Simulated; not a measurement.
Run report: SnH₄S, geometry relaxation

- system: SnH₄S
- method: RKS PBE0-D4/def2-TZVP

Figures and captions count atoms from 1; the log counts them from 0 in places.

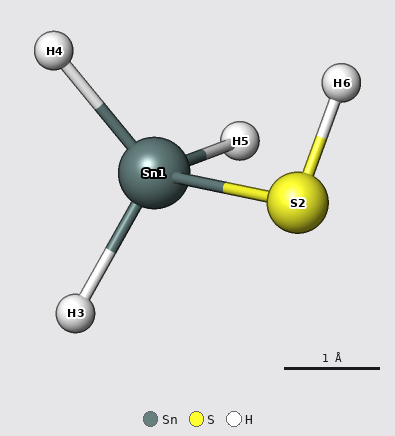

*The starting structure (ball-and-stick view, seen at a tilt; atoms are numbered from 1 in the order of the input). Sticks mark near contacts.*

The input
```yaml
crystal:
  periodic: [false, false, false]
  atoms:
    - {symbol: Sn, position_ang: [-0.806944, 0.228292, -1.921639]}
    - {symbol: S, position_ang: [0.978642, 1.502157, -0.927851]}
    - {symbol: H, position_ang: [-0.050140, -1.161806, -2.542578]}
    - {symbol: H, position_ang: [-1.954014, -0.158927, -0.721950]}
    - {symbol: H, position_ang: [-1.530436, 1.151183, -3.160249]}
    - {symbol: H, position_ang: [0.161502, 2.460558, -0.460940]}
basis:
  gaussian: {orbitals: def2-TZVP}
hamiltonian: {xc: pbe0, dispersion: d4}
relax: {f_tol: 0.005, max_steps: 200}
```

Run on 4 threads of Intel Xeon @ 2.50GHz, 180 GiB of memory available, shared host.

Run as:
```bash
dft run in.yaml --threads 4 --pin off --events-out ev --progress --plain --max-ram 9574MiB
```

Output
```
Functional definition: PBE0
  name "PBE0"
  cite "Adamo & Barone, J. Chem. Phys. 110, 6158 (1999) doi:10.1063/1.478522"
  cite "Perdew, Burke & Ernzerhof, Phys. Rev. Lett. 77, 3865 (1996) doi:10.1103/PhysRevLett.77.3865"
  parent pbe
  parameter a = 0.25
  parameter kappa = 0.804
  parameter beta = 0.06672455060314922
  exchange = (1 - a)*pbe_x(kappa = kappa, mu = beta*pi^2/3) + a*exact_x
  correlation = pbe_c(beta = beta)
908 factors; their error is unknown
mean field evaluation 1: about -16727.9641 eV, gradient 1.7e1 eV
mean field evaluation 2: about -16728.0084 eV, gradient 1.7e1 eV
mean field evaluation 4: about -16728.6814 eV, gradient 5.8e-1 eV
mean field evaluation 8: about -16728.7799 eV, gradient 1.9e-1 eV
mean field evaluation 16: about -16728.7800 eV, gradient 1.3e-5 eV
mean field -16728.77996384 eV, -614.7713244968 hartree, gradient 1.3e-5 eV, S^2 0.000000; 0 other end points of the search recorded, 0 dependent functions left out
the calculation of the forces begins
reference -16728.77999700 eV, -614.7713257156 hartree; 21, 21 occupied and 90, 90 virtual orbitals, 908 factors
relax step   1: F+E_penalty+E_count = -16728.87044886 eV  Δ(F+E_penalty+E_count) = +0.000e0 eV  max|allowed force component| = 4.940e-2 eV/Å  Δτ_max = 0.0000 Å  (24 SCF iters, accepted)
these checks for a lower state are left out or cut short: starts, cluster_reference, orbital_swaps, neighbouring_geometries, increment
908 factors; their error is unknown
mean field -16728.77985962 eV, -614.7713206666 hartree, gradient 1.3e-5 eV, S^2 0.000000; 0 other end points of the search recorded, 0 dependent functions left out
the calculation of the forces begins
reference -16728.77989281 eV, -614.7713218863 hartree; 21, 21 occupied and 90, 90 virtual orbitals, 908 factors
relax step   2: F+E_penalty+E_count = -16728.87033102 eV  Δ(F+E_penalty+E_count) = +1.178e-4 eV  max|allowed force component| = 3.775e-2 eV/Å  Δτ_max = 0.0105 Å  (28 SCF iters, rejected (line search))
these checks for a lower state are left out or cut short: starts, cluster_reference, orbital_swaps, neighbouring_geometries, increment
908 factors; their error is unknown
mean field -16728.78018385 eV, -614.7713325821 hartree, gradient 1.3e-5 eV, S^2 0.000000; 0 other end points of the search recorded, 0 dependent functions left out
the calculation of the forces begins
reference -16728.78021702 eV, -614.7713338011 hartree; 21, 21 occupied and 90, 90 virtual orbitals, 908 factors
relax step   3: F+E_penalty+E_count = -16728.87065469 eV  Δ(F+E_penalty+E_count) = -2.058e-4 eV  max|allowed force component| = 3.279e-3 eV/Å  Δτ_max = 0.0051 Å  (29 SCF iters, accepted)
908 factors; their error is unknown
mean field evaluation 32: about -16728.7802 eV, gradient 1.4e-5 eV
```

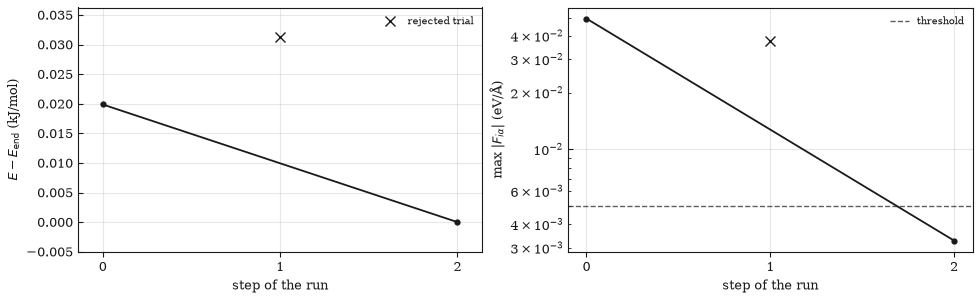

*Progress of the relaxation, step by step (the first geometry is step 0 here and step 1 in the log).*

The energy falls by 0.02 kJ/mol in 2 geometry steps. The largest force component goes from 0.049 to 0.0033 eV/Å. The line search rejected the trial step at point 1 (counted from 0) and went back. The largest moves after the best rigid fit, 0.005 Å, are those of Sn1 and S2. By element the largest moves are S 0.005 Å, Sn 0.005 Å, H 0.004 Å. (Atoms are counted from 1 in the order of the input.)

```
mean field -16728.78018385 eV, -614.7713325821 hartree, gradient 1.4e-5 eV, S^2 0.000000; 1 other end points of the search recorded, 0 dependent functions left out
the calculation of the forces begins
reference -16728.78021702 eV, -614.7713338011 hartree; 21, 21 occupied and 90, 90 virtual orbitals, 908 factors
Total energy: -16728.87068786 eV, -614.7746585430 hartree
Atom 0 at    -0.804038     0.231766    -1.920605 Å, force     0.000153     0.001512     0.000099 eV/Å
Atom 1 at     0.979795     1.500422    -0.923177 Å, force    -0.001151    -0.001420     0.001471 eV/Å
Atom 2 at    -0.051758    -1.160986    -2.543129 Å, force     0.001131     0.000670     0.000392 eV/Å
Atom 3 at    -1.954429    -0.160931    -0.724575 Å, force    -0.000532    -0.001528     0.001060 eV/Å
Atom 4 at    -1.534006     1.148422    -3.160057 Å, force    -0.000092     0.001347     0.000257 eV/Å
Atom 5 at     0.163046     2.462764    -0.463665 Å, force     0.000491    -0.000581    -0.003279 eV/Å
Dipole moment:    -0.309121    -0.041521    -0.066486 e Å
```

Trajectory as extended XYZ (Å, eV, eV/Å), 3 frames, from step=1 to step=3
```
6
Properties=species:S:1:pos:R:3:forces:R:3 step=1 energy=-16728.87045
Sn   -0.8069    0.2283   -1.9216    0.0388   0.0494   0.0105
S     0.9786    1.5022   -0.9279   -0.0124  -0.0178  -0.0026
H    -0.0501   -1.1618   -2.5426   -0.0035  -0.0092  -0.0031
H    -1.9540   -0.1589   -0.7219   -0.0101  -0.0091   0.0012
H    -1.5304    1.1512   -3.1602   -0.0104  -0.0113  -0.0008
H     0.1615    2.4606   -0.4609   -0.0024  -0.0019  -0.0052
6
Properties=species:S:1:pos:R:3:forces:R:3 step=2 energy=-16728.87033 accepted=F
Sn   -0.8013    0.2359   -1.9188   -0.0016  -0.0358  -0.0122
S     0.9850    1.4995   -0.9199   -0.0377   0.0028  -0.0061
H    -0.0527   -1.1585   -2.5422    0.0036  -0.0012  -0.0018
H    -1.9543   -0.1603   -0.7262    0.0048   0.0053   0.0087
H    -1.5366    1.1471   -3.1592    0.0096   0.0142   0.0022
H     0.1586    2.4577   -0.4689    0.0214   0.0147   0.0091
6
Properties=species:S:1:pos:R:3:forces:R:3 step=3 energy=-16728.87065
Sn   -0.8040    0.2318   -1.9206    0.0002   0.0015   0.0001
S     0.9798    1.5004   -0.9232   -0.0012  -0.0014   0.0015
H    -0.0518   -1.1610   -2.5431    0.0011   0.0007   0.0004
H    -1.9544   -0.1609   -0.7246   -0.0005  -0.0015   0.0011
H    -1.5340    1.1484   -3.1601   -0.0001   0.0013   0.0003
H     0.1630    2.4628   -0.4637    0.0005  -0.0006  -0.0033
```

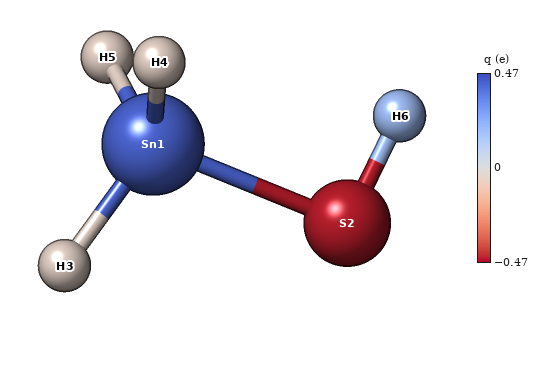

*Mulliken charges, as the colour of each atom (ball-and-stick view, seen at a tilt; atoms are numbered from 1 in the order of the input; Mulliken charges depend strongly on the basis).*

By element: Sn +0.41, S −0.44 and H −0.05 to +0.17 e.

Summary

- outcome: converged
- total energy: −16728.8707 eV
- mean-field energy: −16728.7802 eV
- dispersion energy: −0.0905 eV
- SCF solution under orbital rotations: stable
- largest force (length of the vector) at the end: 0.003 eV/Å
- dipole moment: 1.53 D
- wall time: 8 s (CPU time 26 s)
- peak memory: 0.54 GiB
